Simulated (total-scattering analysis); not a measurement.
# Aqueous LiCl at different concentrations

The plot shows three simulated samples of aqueous LiCl at 300 K that differ in molality. The method: classical molecular dynamics, Joung-Cheatham ions (J. Phys. Chem. B 112, 9020 (2008)); SPC/E water (Berendsen, Grigera and Straatsma, J. Phys. Chem. 91, 6269 (1987)). Each curve is an average over some 12 ps.

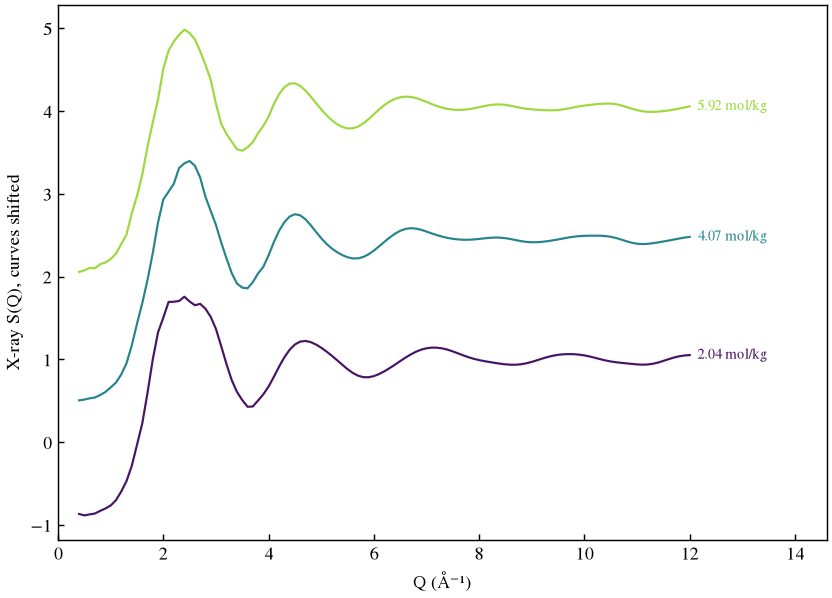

```
molality (mol/kg)  density (g/cm³)  highest peak of S(Q) (Å⁻¹)  S there
             2.04             1.04                        2.41     1.76
             4.07             1.07                        2.49     1.94
             5.92             1.09                        2.41     1.94
```

The density rises by 5 % from 2.04 mol/kg to 5.92 mol/kg. The highest peak of the X-ray S(Q) goes from 1.76 to 1.94. S(Q) may fall below zero in this (Faber–Ziman) form, because a smooth part from the difference between the atoms, ⟨f²⟩ − ⟨f⟩², is taken off first.

Wall times in the study that this comes from, which may hold more runs than are used here (LAMMPS, dynamics of 21800 steps in all), all on 1 thread of Arm Neoverse V2, shared host:

| formula | atoms | wall time |
| --- | --- | --- |
| Li11H600Cl11O300 | 922 | 71 s |
| Li11H300Cl11O150 | 944 | 71 s |
| Li8H150Cl8O75 | 964 | 71 s |
